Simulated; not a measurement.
## CeSb (Fm-3m): phonon inputs changed

Wanted: the effect of changed and faulty phonon settings on CeSb (Fm-3m).

Program: an electronic-structure code. Level of theory: DFT PBEsol, scalar-relativistic, plane waves, PAW. Results are calculated unless marked as measured.

The database entry behind the starting cell differs from later determinations by our own check (about 0.3 % short), so it need not match the best structure at ambient conditions.

In doubt: a part-filled 4f shell, where there is one, can sit in one of many states, so energies may not be the lowest and differences between runs may mislead; derivatives with an open 4f shell can jump between states, which bears on forces and vibrations.

**1. Set-up**

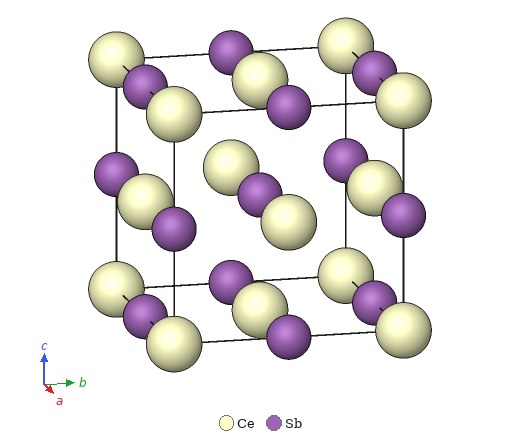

The starting structure, seen slightly off an axis (cerium light yellow, antimony purple). This picture shows the conventional cell, with its axes. Some periodic images of atoms are drawn too.

**2. Zone-centre response**

The cell comes from relaxations at this level that are not shown. The zone centre comes first: it holds the modes that light can see, as far as symmetry allows. No field response is asked, since the mesh shows no gap.

File input.yaml:

```yaml
crystal:
  lattice:
    - [0.0, 3.1336915137, 3.1336915137]
    - [3.1336915137, 0.0, 3.1336915137]
    - [3.1336915137, 3.1336915137, 0.0]
  atoms:
    - { symbol: Ce, position: [0.0, 0.0, 0.0], spin: 0.78 }
    - { symbol: Sb, position: [0.5, 0.5, 0.5] }
kpoints:
  mp_grid: { grid: [12, 12, 12] }
hamiltonian:
  xc: pbesol
scf:
  occupations: { method: gaussian, width: 0.15 }
output:
  eigenvalues: true
  populations: true
magnetization:
  spin_polarized: true
phonons:
  method: dfpt
```

Started as:

```bash
> dft run input.yaml --threads 8 --pin off --max-ram 14336MiB --backend cpu --events-out ev --progress --plain --runs-dir out
```

Numbers of over 12 decimals in the logs are rounded to 6 here.

Log:

```text
Warning: where an SCF of this run starts from atoms to list the orders of its open shells, Ce (site 0, from 0) starts with 0.97 μB on its 4f shell, in the place of the 0.78 μB that the deck gives it: an open f shell starts with all that it can hold by Hund's first rule. To start from spheres of the given moment, type scf.initial_density.shell_occupations: []
Ce: projections on atomic orbitals take those of the free atom [Kr 4d10] 4f1 5s2 5p6 5d1 6s2, of charge +0.00 (hamiltonian.pseudopotentials.projection_atoms); the dataset's partial waves leave at most 1.4e-5 of an orbital's norm unspanned inside its sphere
band count auto-derived: 24 (N_el = 27.0; filled up to band 14; 18 by the electrons, moments and atoms)
Engine: dft, x86_64-unknown-linux-gnu
Pseudopotentials: kind: paw
Pseudopotential: Ce, paw, valence charge 12, recommended cutoff 420 eV (normal), Ce.paw
Pseudopotential: Sb, paw, valence charge 15, recommended cutoff 420 eV (normal), Sb.paw
Functional definition: PBEsol
  exchange = pbesol_x
  correlation = pbesol_c
Crystal: 2 atoms, lattice volume = 61.546 Å³
Basis set: ecut = 420 eV, 1243 PW (Γ), exchange–correlation on 60×60×60 points (8 copies of the dense FFT grid, shifted against one another)
Bands: 24, of which v1, the nominal top of the filled ones, is band 14 counted from 1 (13 counted from 0)
Symmetry: 48 space group operations
Space group: Fm-3m (ITA 225), of the structure as read, at distance tolerance 3.9e-5 Å
Magnetic group: BNS 225.116 (UNI 1618), of the structure as read, at distance tolerance 3.9e-5 Å
k-points: 72 of 1728
Non-local potential: Ce, projectors of the file, l = 0: 3, l = 1: 2, l = 2: 2, l = 3: 3
Non-local potential: Sb, projectors of the file, l = 0: 2, l = 1: 2, l = 2: 2, l = 3: 2
PAW form: soft (Blöchl's): semilocal exchange-correlation on the pseudo side does not see the compensation charge
PAW frozen core: Ce, regenerated for the run's functional, and the local potential with it (the file was generated under x = pbe(κ = 0.804, μ = 0.219515), c = pbe(β = 0.066725))
PAW frozen core: Sb, regenerated for the run's functional, and the local potential with it (the file was generated under x = pbe(κ = 0.804, μ = 0.219515), c = pbe(β = 0.066725))
PAW one-centre angular grid: Ce, 590 points (default); XC on 64 Gauss nodes
PAW one-centre angular grid: Sb, 590 points (default); XC on 64 Gauss nodes
Initial density: superposition of atomic densities (chi_scale 0.1, normalization cell, long waves kept (reshape's long-wave potential 0.00 eV rms))
Starting moments: Σ|m| = 0.78 μB on 1 of 2 sites
Initial wavefunctions: pseudopotential atomic-orbital guess
Functional: x = pbesol(κ = 0.804, μ = 0.123457), c = pbesol(β = 0.046)
SCF 1 converged in 12 iterations: F = -12894.919817 eV  dr2 = 3.33e-9
  greatest PAW one-centre occupation: 0.996 electrons in one spin orbital (limit 2), on the Sb atom at site 1 (counted from 0), in its partial waves of l = 2
a single point of the input's cell can leave the moments in the input for a lower state (scf.lower_state_search): this run first made a single point of its cell. This run's own SCFs start from the density of the state that the single point found, with the moments in the input. The single point stayed on the moments in the input.
k-points: 163 of 1728 (irreducible under 8 space group operations, time reversal used)
Initial density: read from a saved state, or passed on in memory by an earlier SCF of this step, an earlier step, the calling program or the single point that the run made first
Stability of the state it starts from, as read at its close in the collinear treatment: not read negative (Ritz values of 1 − χ₀K, real part plus size of imaginary part, from 0.29 to 0.43, by its mixing steps under the symmetry group of the SCF that read it); its run was given moments
Starting moments: Σ|m| = 0.78 μB on 1 of 2 sites; this step starts from the density that it was given
iter 1 solved again at ethr=1.89e-7 eV; its pass at ethr=3.10e-3 eV (dr2=5.10e-5 eV) is discarded
SCF iter   1: F=—  HF=-12894.919816 eV  |F-HF|=—  |Δ(HF+E_count)|=         —  Δρ=1.46e-6 (↑1.16e-6 ↓1.46e-6)  dr2=2.35e-9  dr2_m=3.36e-11  M=0.770 μB ∫|m|=0.825 μB  β_m=0.65  ethr=1.89e-7  ⟨swp⟩=3.3  Hψ=56568  notcnv=0
eigensolver tolerance schedule: the retry pair's looser diagonalisation over-reported the residual by 21695.09 of it (diagonalisation noise at an unbounded share of the residual, at the tolerance the schedule requests for it); recorded, not acted on — ethr = c·dr2/N_el stays at c = 1.0e-1
preconditioner: auto → Kerker (q_TF=auto, 2.378 Å⁻¹)  [metal: Δε(μ)=0.006 eV  Ē_g=10.555 eV  σ=0.150 eV  W_gap=0.02  n_scr=14 (ndim 8)  ℏωp=18.3 eV  f_vac=0.002  D(μ)=7.09/eV (n_scr^D=112)]
spin=Collinear: Kerker preconditioning applied to the charge; magnetization (m = ρ↑ − ρ↓) channel mixes plain (no charge-response kernel on spin).
SCF iter   2: F=—  HF=-12894.919817 eV  |F-HF|=—  |Δ(HF+E_count)|=   1.31e-6  Δρ=8.65e-7 (↑8.65e-7 ↓6.97e-7)  dr2=1.24e-9  dr2_m=9.27e-12  M=0.770 μB ∫|m|=0.825 μB  β_m=0.41  ethr=8.71e-12  ⟨swp⟩=4.0  Hψ=20752  notcnv=0
SCF iter   3: F=—  HF=-12894.919817 eV  |F-HF|=—  |Δ(HF+E_count)|=  2.78e-10  Δρ=5.30e-7 (↑5.30e-7 ↓4.62e-7)  dr2=6.06e-10  dr2_m=4.91e-12  M=0.770 μB ∫|m|=0.825 μB  β_m=0.70  ethr=4.58e-12  ⟨swp⟩=2.0  Hψ=11352  notcnv=0
SCF iter   4: F=—  HF=-12894.919817 eV  |F-HF|=—  |Δ(HF+E_count)|=  5.64e-11  Δρ=3.78e-7 (↑3.78e-7 ↓2.67e-7)  dr2=1.79e-10  dr2_m=7.36e-12  M=0.770 μB ∫|m|=0.825 μB  β_m=0.85  ethr=2.24e-12  ⟨swp⟩=2.0  Hψ=12053  notcnv=0
SCF iter   5: F=—  HF=-12894.919817 eV  |F-HF|=—  |Δ(HF+E_count)|=  1.27e-11  Δρ=1.40e-7 (↑1.40e-7 ↓1.21e-7)  dr2=3.29e-11  dr2_m=3.67e-13  M=0.770 μB ∫|m|=0.825 μB  β_m=0.93  ethr=1.00e-12  ⟨swp⟩=2.6  Hψ=12315  notcnv=0
SCF iter   6: F=—  HF=-12894.919817 eV  |F-HF|=—  |Δ(HF+E_count)|=  7.28e-12  Δρ=6.48e-8 (↑6.48e-8 ↓5.51e-8)  dr2=7.99e-12  dr2_m=9.10e-14  M=0.770 μB ∫|m|=0.825 μB  β_m=0.96  ethr=1.00e-12  ⟨swp⟩=1.0  Hψ=7826  notcnv=0
SCF iter   7: F=-12894.919817 eV  HF=-12894.919817 eV  |F-HF|=3.64e-12  |Δ(HF+E_count)|=  1.82e-12  Δρ=7.68e-8 (↑7.68e-8 ↓2.04e-8)  dr2=3.34e-12  dr2_m=7.43e-13  M=0.770 μB ∫|m|=0.825 μB  ethr=1.00e-12  ⟨swp⟩=4.0  Hψ=29554  notcnv=0
SCF 2 converged in 7 iterations: F = -12894.919817 eV  dr2 = 3.34e-12
DFPT response loops at Γ: preconditioner auto → Kerker (q_TF=auto, 2.378 Å⁻¹) (partly filled bands, converged f_vac=0.002); β = 1.00, the filter's whole step (`scf.mixing.beta` (0.30) is not read by the response loops under this deck's `scf.mixing.preconditioner`; to damp them name `kerker` or `kerker_dos`, under which they read `scf.mixing.beta`, and type it under 1.00, their step now; both keys bind the ground state too); Broyden in place of MSR1
SCF converged after 7 iterations
Magnetization: 0.7702 μB (13.8851 up, 13.1149 down)
Absolute magnetization: 0.8260 μB (∫|ρ↑−ρ↓|, with the PAW one-centre terms)
Spin contamination: 0.0070 ħ² per cell (⟨S²⟩ above its minimum at these occupations)
Per-site moments (μB) at R_I (Å): [(0.713353, 1.292648), (-0.026234, 1.292648)]
Free energy (F): -12894.919817 eV
Harris-Foulkes:  -12894.919817 eV  (|F-HF|=3.64e-12)
Internal energy: -12894.840026 eV  (E = F + TS)
E sigma→0 (E₀):  -12894.879921 eV
Entropy (-TS):   -0.079791 eV (-39.896 meV/atom)
Fermi energy:    11.363938 eV
--- Per-component energies (eV) ---
  E_band       = -176.990310
  E_kinetic    = 579.779931
  E_local      = -2037.695577  (includes V_loc(G=0)·N_el)
  E_nonlocal   = 325.396383
  E_hartree    = 881.517556
  E_xc         = -359.695701
  E_vxc        = -344.442150  (∫ρ·V_xc dr)
  E_paw        = -9890.514918  (= ΣΔE_a)
  E_vpaw       = -463.064000  (= ΣTr[D̂ρ^β])
  E_aug_tail   = -0.000002  (compensation charges beyond the density's cutoff)
  E_ewald      = -2394.185850
  E_core_change = 0.558153  (= ΣΔE_core)
  E_smearing   = -0.079791  (= −TS)
  E_closure    = 0.000000  (closes the sum)
  Σ components = -12894.919817   (vs F -12894.919817, Δ=0.00e0)
--- Band table (eV; the first three rows and the last of 326) ---
  k-point 0 ↑: bands = [... 10 lower, 10.6525, 10.6525, 10.6525, 11.3493, 11.6877, 11.6877, 11.6877, 12.1492, ... 6 higher]
  k-point 1 ↑: bands = [... 10 lower, 10.4353, 10.5438, 10.5438, 11.3321, 11.6536, 11.6536, 11.6883, 11.9491, ... 6 higher]
  k-point 2 ↑: bands = [... 10 lower, 9.7948, 10.2365, 10.2365, 11.3024, 11.5964, 11.5964, 11.6898, 11.7312, ... 6 higher]
  k-point 162 ↓: bands = [... 10 lower, 9.0980, 9.5317, 9.5317, 11.8180, 11.8180, 11.9872, 11.9872, 12.0623, ... 6 higher]
--- Phonons (Γ-DFPT): 2 representative perturbations + reference, on 163 of 1728 k-points (Σ response iterations 6) ---
  k mesh reduced under 8 symmetry operations, with k and −k counted as one. Each operation leaves every solved perturbation unchanged. A smaller set is not used because it would not reduce the number of displacements times k-points to solve
  ASR residual: 3.588e-5 → 0.000e0 eV/Å²; symmetrization residual: 3.456e-5 eV/Å²
  ASR residual per site (eV/Å²): 3.59e-5 1.51e-5
  Γ frequencies (cm⁻¹): 0.00 0.00 0.00 155.61 155.61 155.61
  non-analytic LO–TO correction: not included (Born effective charges unavailable; polar crystals: no LO–TO splitting at Γ)
--- Löwdin populations: 2 sites ---
  site symbol       q [e]    m [muB]
     0     Ce     11.9092     0.8173
     1     Sb     15.0552    -0.0547
  spilling = 0.001319 (of n_electrons = 27.000000)
```

Wall time 20 s (8 threads of Intel Xeon Platinum 8488C (Sapphire Rapids), shared host); peak memory 1.6 GiB.

The column dr2 measures how far the density is from self-consistency, as an energy; F and HF (Harris–Foulkes) agree once it is small.

Numbers from this step:

- magnetization: 0.7702 μB
- absolute magnetization: 0.8260 μB
- site moments: 0.7134, -0.02623 μB
- volume per atom: 30.77 Å³
- gap on the k-mesh: 0 eV
- sum-rule residual before enforcement: 3.59e-5 eV/Å²
- point group: m-3m
- highest optical mode at the zone centre (no LO-TO term): 155.6 cm⁻¹
- lowest optical zone-centre mode: 155.6 cm⁻¹

Patterns of degenerate modes are one choice out of their space. Modes at Γ, with each element's share of the kinetic energy:

```tsv
mode	frequency (cm⁻¹)	symmetry	Ce %	Sb %
1	0.0	acoustic	54	46
2	0.0	acoustic	54	46
3	0.0	acoustic	54	46
4	155.6	T1u	46	54
5	155.6	T1u	46	54
6	155.6	T1u	46	54
```

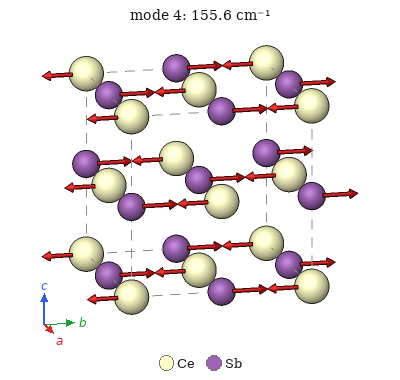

Displacement patterns of mode 4 at Γ; arrows are exaggerated. Some periodic images of atoms are drawn too.

Before it was imposed, the acoustic sum rule was missed by 3.6e-5 eV/Å². Small misses are needed for a sound result but don't prove that mesh and cutoff are converged. The lowest optical mode is real, 156 cm⁻¹.

**3. The dispersion**

Stability and thermal properties need the whole zone. Linear response on a 4×4×4 q mesh gives force constants as far as a supercell of that size would.

Edit input.yaml of step 2 so:

```diff
@@ -21 +21,8 @@
   method: dfpt
+  qmesh: [4, 4, 4]
+  temperatures: { t_max: 1000, t_step: 50 }
+  qpath:
+    path:
+      - [[0.0, 0.0, 0.0], [0.5, 0.0, 0.5], [0.625, 0.25, 0.625]]
+      - [[0.375, 0.375, 0.75], [0.0, 0.0, 0.0], [0.5, 0.5, 0.5], [0.5, 0.25, 0.75], [0.5, 0.0, 0.5]]
+    npoints: 10
```

Log:

```text
[...]
Crystal: 2 atoms, lattice volume = 61.546 Å³
Basis set: ecut = 420 eV, 1243 PW (Γ), exchange–correlation on 60×60×60 points (8 copies of the dense FFT grid, shifted against one another)
Bands: 24, of which v1, the nominal top of the filled ones, is band 14 counted from 1 (13 counted from 0)
Symmetry: 48 space group operations
[...]
k-points: 72 of 1728
[...]
Starting moments: Σ|m| = 0.78 μB on 1 of 2 sites
[...]
SCF 1 converged in 12 iterations: F = -12894.919817 eV  dr2 = 3.33e-9
[...]
SCF iter   7: F=-12894.919817 eV  HF=-12894.919817 eV  |F-HF|=5.46e-12  |Δ(HF+E_count)|=    0.00e0  Δρ=8.61e-8 (↑8.61e-8 ↓1.34e-8)  dr2=4.94e-12  dr2_m=9.19e-13  M=0.770 μB ∫|m|=0.825 μB  ethr=1.00e-12  ⟨swp⟩=3.9  Hψ=12520  notcnv=0
SCF 2 converged in 7 iterations: F = -12894.919817 eV  dr2 = 4.94e-12
[...]
SCF iter   7: F=-12894.919817 eV  HF=-12894.919817 eV  |F-HF|=1.09e-11  |Δ(HF+E_count)|=    0.00e0  Δρ=8.19e-8 (↑7.56e-8 ↓8.19e-8)  dr2=9.40e-12  dr2_m=2.56e-14  M=0.770 μB ∫|m|=0.825 μB  ethr=1.00e-12  ⟨swp⟩=2.0  Hψ=5001  notcnv=0
SCF 3 converged in 7 iterations: F = -12894.919817 eV  dr2 = 9.40e-12
phonons: the bands overlap, so this run is a metal and interpolates without the dipole-dipole term. If the crystal is really an insulator or semiconductor, its LO-TO splitting is missing
NSCF: frozen V_eff on 72 k-points
WARN: eigensolver did not converge in 7 slots of this pass, the one above among them; of largest residual over every band (σ=↑ k=66): 1 band(s) unlocked (lowest unlocked band 23, counted from 0; max residual 8.02e-5 eV among the unlocked bands, 8.02e-5 eV over every band); of lowest unlocked band (σ=↑ k=4): band 23
[...]
DFPT response loops at q = (0, 0, 0) (fractional): preconditioner auto → Kerker (q_TF=auto, 2.378 Å⁻¹) (partly filled bands, converged f_vac=0.002); β = 1.00, the filter's whole step (`scf.mixing.beta` (0.30) is not read by the response loops under this deck's `scf.mixing.preconditioner`; to damp them name `kerker` or `kerker_dos`, under which they read `scf.mixing.beta`, and type it under 1.00, their step now; both keys bind the ground state too); Broyden in place of MSR1
[...]
SCF converged after 7 iterations
Magnetization: 0.7702 μB (13.8851 up, 13.1149 down)
Absolute magnetization: 0.8260 μB (∫|ρ↑−ρ↓|, with the PAW one-centre terms)
[...]
Per-site moments (μB) at R_I (Å): [(0.713353, 1.292648), (-0.026234, 1.292648)]
Free energy (F): -12894.919817 eV
[...]
Internal energy: -12894.840026 eV  (E = F + TS)
E sigma→0 (E₀):  -12894.879921 eV
Entropy (-TS):   -0.079791 eV (-39.896 meV/atom)
Fermi energy:    11.363938 eV
[...]
--- Band table (eV; the first three rows and the last of 144) ---
  k-point 0 ↑: bands = [... 10 lower, 10.6525, 10.6525, 10.6525, 11.3493, 11.6877, 11.6877, 11.6877, 12.1492, ... 6 higher]
  k-point 1 ↑: bands = [... 10 lower, 10.4353, 10.5438, 10.5438, 11.3321, 11.6536, 11.6536, 11.6883, 11.9491, ... 6 higher]
  k-point 2 ↑: bands = [... 10 lower, 9.7948, 10.2365, 10.2365, 11.3024, 11.5964, 11.5964, 11.6898, 11.7312, ... 6 higher]
  k-point 71 ↓: bands = [... 10 lower, 9.0980, 9.5317, 9.5317, 11.8180, 11.8180, 11.9872, 11.9872, 12.0623, ... 6 higher]
--- Phonons (Γ-DFPT): 2 representative perturbations + reference (Σ response iterations 6) ---
  ASR residual: 2.996e-5 → 0.000e0 eV/Å²; symmetrization residual: 4.906e-5 eV/Å²
  ASR residual per site (eV/Å²): 1.31e-5 3.00e-5
  Γ frequencies (cm⁻¹): 0.00 0.00 0.00 155.61 155.61 155.61
--- Phonons (arbitrary-q DFPT): 8 irreducible q on the 4×4×4 mesh ---
  q = [0.0000, 0.0000, 0.0000] (star 1, of the zone-centre solve; hermiticity 1.69e-5, symmetrization 1.88e-12): 0.00 0.00 0.00 155.61 155.61 155.61
  q = [0.0000, 0.0000, 0.2500] (star 8, 2 solved perturbations on 936 of 1728 k-point pairs; hermiticity 5.64e-6, symmetrization 1.65e-12): 63.17 63.17 74.52 143.20 143.20 146.11
[...]
q = [0.0000, 0.2500, 0.2500] (star 6, 4 solved perturbations in 1608 linear systems a pass and spin channel, the states on 510 of 1728 k-point pairs; hermiticity 9.76e-6, symmetrization 3.46e-13): 37.55 37.55 109.86 123.50 153.19 153.19
[...]
sum rule: each row above includes the acoustic sum rule's correction from the zone centre's row sums; it moved no ω² by more than (0.26 cm⁻¹)²
  mesh force constants: q→R imaginary residual 5.18e-18; ASR residual 2.996e-5 → 0.000e0 eV/Å²; symmetrization residual 6.217e-15 eV/Å²
  interpolated dispersion: 62 rows × 6 modes
  density of states and harmonic sums: on the 20×20×20 q-mesh, interpolated from the force constants of a 4×4×4 supercell (no non-analytic term)
  largest difference from the sums on the solved wave vectors: F 1.48e-2 eV, S 1.88e-5 and C_V 4.01e-6 eV/K
  zero-point energy: 0.041118 eV/cell   skipped modes (ω ≤ 0): 3   left out of the sums: 6.25e-5 of the cell's modes: C_V's classical limit lies that fraction below 3 k_B per atom; for a crystal, a wire or a layer, F and S can be off by more, and a phonons.interpolated_qmesh denser along its periods is the remedy for the sampling
--- Löwdin populations: 2 sites ---
  site symbol       q [e]    m [muB]
     0     Ce     11.9092     0.8173
     1     Sb     15.0552    -0.0547
  spilling = 0.001319 (of n_electrons = 27.000000)
```

The job ended after 8.1 min (8 threads; peak memory 9.1 GiB).

This step gave:

```yaml
sum_rule_residual_before_enforcement: 3.00e-5 eV/Å²
lowest_frequency_on_the_path: 0 cm⁻¹
highest_frequency_on_the_path_or_at_a_solved_wavevector: 155.6 cm⁻¹
mean_frequency: 110.6 cm⁻¹
debye_temperature_second_moment: 216 K
logarithmic_mean_frequency: 103.3 cm⁻¹
lowest_mode_on_the_q_mesh_acoustic_modes_at_gamma_apart: 37.55 cm⁻¹
zero_point_energy_per_atom: 20.56 meV
heat_capacity_at_300_k: 24.31 J/(mol atoms K)
vibrational_entropy_at_300_k: 42.78 J/(mol atoms K)
```

Frequencies (cm⁻¹) solved at each irreducible wavevector; negative means imaginary. Frequencies by wavevector, by row:

```tsv
q in reciprocal lattice units	star	mode 1	mode 2	mode 3	mode 4	mode 5	mode 6
0 0 0	1	0	0	0	155.6	155.6	155.6
0 0 0.25	8	63.2	63.2	74.5	143.2	143.2	146.1
0 0 -0.5	4	108.6	108.6	117.1	117.1	122	137.6
0 0.25 0.25	6	37.5	37.5	109.9	123.5	153.2	153.2
0 0.25 -0.5	24	78.5	80.8	91	139.8	141.7	146.9
0 0.25 -0.25	12	49.7	106.5	119.7	120.1	127.7	152.5
0 -0.5 -0.5	3	57.7	57.7	69.9	150.9	150.9	152
0.25 -0.5 -0.25	6	62.6	62.6	119	122.8	151.6	151.6
```

Symmetry leaves 8 wavevectors to solve. The lowest mode among them, the acoustic zeros apart, lies at q = (0, 0.25, 0.25) and is real, 37.5 cm⁻¹.

(Continued in part 2 of 2.)

[Logs are printed without paths, hosts, clocks, repeated set-up lines and the standing remarks that a program may print on its own settings, such as how far it seeks lower states.]

[Hosts, paths, dates, database ids (printed as entryN), source tags and the programs' standing remarks are cut or masked in the printed files.]
